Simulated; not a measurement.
# H₂Br (doublet): from Hartree-Fock to the top rungs at distance Br1–H2 along a hydrogen transfer = 1.460 Å, 6-31G, part 2 of 2

Gaussian basis; 6-31G, core rule «outside noble gas», up to 14 orbitals frozen. Earlier steps stand in the parts before.

**14. CASSCF and NEVPT2, 9 electrons in 6 orbitals**

The input, in.yaml:

```yaml
crystal:
  periodic: [false, false, false]
  atoms:
    - {symbol: Br, position_ang: [0.000000, 0.000000, -1.300000]}
    - {symbol: H, position_ang: [0.000000, 0.000000, 0.160000]}
    - {symbol: H, position_ang: [0.000000, 0.000000, 1.140000]}
basis:
  gaussian: {orbitals: 6-31G}
magnetization: {spin_polarized: false, initial_magnetization: 1}
correlation: {method: sc_nevpt2, electrons: outside_noble_gas, active_space: {window: {electrons: 9, orbitals: 6}, shells: [{species: Br, l: s, shell: 4}, {species: Br, l: p, shell: 4}, {species: H, l: s, shell: 1}]}}
```

On the command line:

```
$ dft run in.yaml --threads 1 --pin off --events-out ev --progress --plain --max-ram 2393MiB
```

Log:

```text
Functional definition: HF
  name "HF"
  cite "Fock, Z. Phys. 61, 126 (1930) doi:10.1007/BF01340294"
  parent pbe
  exchange = exact_x
  correlation = 0
500 factors; integrals over basis functions are off by at most 7.2e-8 eV
mean field evaluation 1: about -70017.1174 eV, gradient 9.7e0 eV
mean field evaluation 2: about -70017.1201 eV, gradient 9.7e0 eV
mean field evaluation 4: about -70017.6221 eV, gradient 1.4e0 eV
mean field evaluation 8: about -70017.6448 eV, gradient 1.1e-1 eV
mean field evaluation 16: about -70015.3412 eV, gradient 1.7e0 eV
mean field evaluation 32: about -70015.3557 eV, gradient 1.8e-4 eV
mean field -70017.64500591 eV, -2573.1009943030 hartree, gradient 2.3e-6 eV, S^2 0.750000; 3 other end points of the search recorded, 0 dependent functions left out
reference -70017.64500591 eV, -2573.1009943030 hartree; 19, 18 occupied and 14, 15 virtual orbitals, 500 factors
state -70018.36620276 eV, -2573.1274977980 hartree
state -70018.36620276 eV, -2573.1274977980 hartree; corrected -70019.23817908 eV, -2573.1595423370 hartree
Total energy: -70019.23817908 eV, -2573.1595423370 hartree
Checks for a lower state left out: starts, orbital_swaps
```

Run time: 0.57 s. Hardware: 1 thread of Arm Neoverse V2, shared host.

From the report: 32 determinants; active occupations 2.00, 2.00, 2.00, 1.97, 1.00, 0.03.

**15. Full CI**

The input, in.yaml:

```yaml
crystal:
  periodic: [false, false, false]
  atoms:
    - {symbol: Br, position_ang: [0.000000, 0.000000, -1.300000]}
    - {symbol: H, position_ang: [0.000000, 0.000000, 0.160000]}
    - {symbol: H, position_ang: [0.000000, 0.000000, 1.140000]}
basis:
  gaussian: {orbitals: 6-31G}
magnetization: {spin_polarized: false, initial_magnetization: 1}
correlation: {method: fci, electrons: outside_noble_gas}
```

Launched as before.

Log, shortened:

```text
Functional definition: HF
  name "HF"
  cite "Fock, Z. Phys. 61, 126 (1930) doi:10.1007/BF01340294"
  parent pbe
[...]
500 factors; integrals over basis functions are off by at most 7.2e-8 eV
[...]
mean field -70017.64500591 eV, -2573.1009943030 hartree, gradient 2.3e-6 eV, S^2 0.750000; 3 other end points of the search recorded, 0 dependent functions left out
determinant -70017.64500591 eV, -2573.1009943030 hartree, with singles and doubles -70019.46811683 eV, -2573.1679923935 hartree
determinant -70015.35570987 eV, -2573.0168642252 hartree, with singles and doubles -70016.94103793 eV, -2573.0751239566 hartree
14 core orbitals not correlated: weight in the atoms' cores, before any rotation towards them, 1.000 or more for the frozen orbitals, at most 0.000 for the correlated occupied ones
reference -70017.64500591 eV, -2573.1009943030 hartree; 5, 4 occupied and 14, 15 virtual orbitals, 500 factors
state -70019.50923350 eV, -2573.1695034031 hartree
Total energy: -70019.50923350 eV, -2573.1695034031 hartree
```

It took 67 s on 1 thread of Arm Neoverse V2, shared host; peak memory 1.1 GiB.

From the report: 11,261,472 determinants, symmetry A1.

**16. Natural occupations**

Natural occupations of the FCI state about the gap (report; correlated orbitals 1 to 10): 1.992, 1.989, 1.989, 1.962, 1.001, 0.033, 0.010, 0.010, 0.007, 0.004. The count of effectively unpaired electrons, Σ n²(2 − n)², is 1.01; a single determinant of this spin has 1.

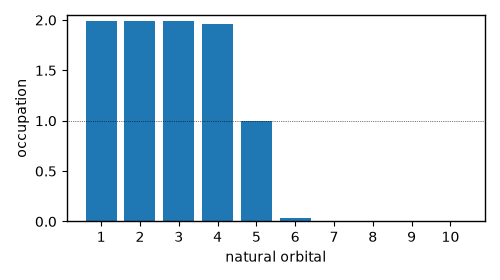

Natural occupations of the FCI state.

**17. The ladder**

The yardstick is full CI for this spin, exact in this basis with these frozen cores. Rows without a time come out of other runs: HF, MP2 and CCSD of CCSD(T), CCSDT of CCSDT(Q), CASSCF and MRCISD of the multireference runs.

Differences are taken before rounding.

```
          method  energy from the lowest RHF (meV)  from FCI (meV)    time
             RHF                               0.0         +1864.4        
             UHF                            -215.4         +1648.9        
            RMP2                           -1489.0          +375.4        
            UMP2                           -1493.5          +370.9        
            CISD                           -1800.2           +64.1  0.78 s
           RCCSD                           -1840.3           +24.0        
           UCCSD                           -1842.0           +22.3        
        RCCSD(T)                           -1859.7            +4.6  0.91 s
        UCCSD(T)                           -1860.2            +4.2   0.6 s
         BCCD(T)                           -1859.9            +4.5   0.9 s
          RCCSDT                           -1864.1            +0.2        
          UCCSDT                           -1864.4             0.0        
          CISDTQ                           -1863.1            +1.2     5 s
       RCCSDT(Q)                           -1864.3            +0.1   3.1 s
       UCCSDT(Q)                           -1864.5            -0.1   2.7 s
         RCCSDTQ                           -1864.3             0.0    23 s
     CASSCF pair                            -677.6         +1186.7        
     NEVPT2 pair                           -1679.7          +184.6  0.69 s
     MRCISD pair                           -1826.0           +38.3        
   MRCISD+Q pair                           -1850.3           +14.0  0.81 s
  CASSCF valence                            -721.3         +1143.0        
  NEVPT2 valence                           -1593.3          +271.1  0.57 s
  MRCISD valence                           -1829.0           +35.3        
MRCISD+Q valence                           -1851.3           +13.0  0.84 s
             FCI                           -1864.4               0    67 s
```

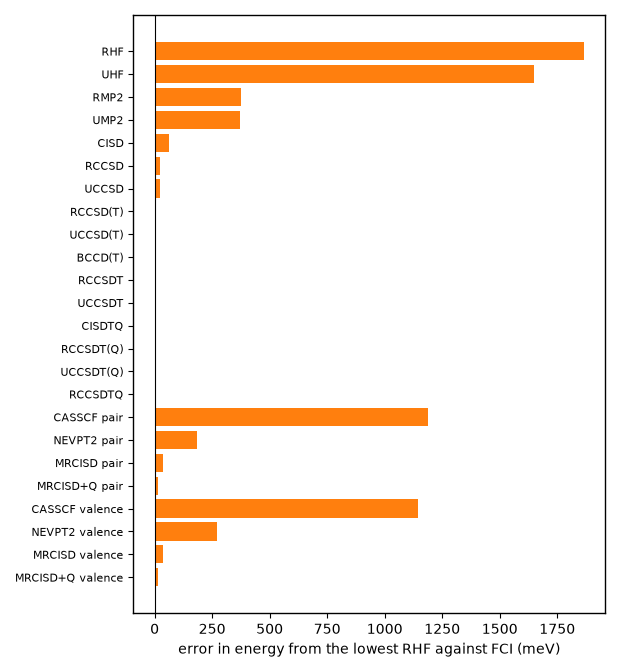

Error of each method against FCI.

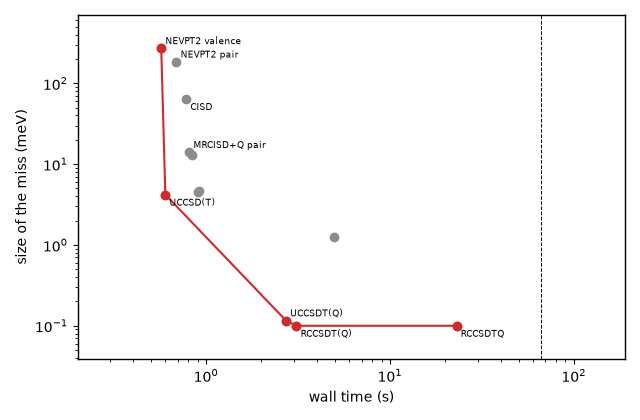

Miss against cost. Red marks the levels that no quicker level drawn beats (of those quicker than the yardstick), and the dashed line is the time of FCI. Only those levels and the largest misses are named. Misses under 0.1 meV are drawn at that value. Times are from a shared host. Runs this short are mostly start-up, so their order is noise.

**18. Summary of results**

What follows sums up all 2 parts.

```
                         quantity                                                                                                                                                           value
         FCI below the RHF energy                                                                                                                                                      -1.8644 eV
                    RMP2 from FCI                                                                                                                                                      +375.4 meV
                    UMP2 from FCI                                                                                                                                                      +370.9 meV
                   RCCSD from FCI                                                                                                                                                       +24.0 meV
                RCCSD(T) from FCI                                                                                                                                                        +4.6 meV
                UCCSD(T) from FCI                                                                                                                                                        +4.2 meV
               RCCSDT(Q) from FCI                                                                                                                                                        +0.1 meV
               UCCSDT(Q) from FCI                                                                                                                                                        -0.1 meV
             NEVPT2 pair from FCI                                                                                                                                                      +184.6 meV
           MRCISD+Q pair from FCI                                                                                                                                                       +14.0 meV
          NEVPT2 valence from FCI                                                                                                                                                      +271.1 meV
levels within 1 kcal/mol (43 meV)  RCCSD, UCCSD, RCCSD(T), UCCSD(T), BCCD(T), RCCSDT, UCCSDT, CISDTQ, RCCSDT(Q), UCCSDT(Q), RCCSDTQ, MRCISD pair, MRCISD+Q pair, MRCISD valence, MRCISD+Q valence
                    T1 diagnostic                                                                                                                                                           0.024
   effectively unpaired electrons                                                                                                                                                            1.01
```

**Reading.** RCCSD(T) misses by +4.6 meV, 0.2 % of the correlation energy. One determinant dominates. Of the multireference levels listed MRCISD+Q valence comes nearest in total energy (+13.0 meV), which doesn't show that its space is the better one. These misses are within one basis, not against nature; the frozen cores of restricted and unrestricted runs differ, which can shift their rows.
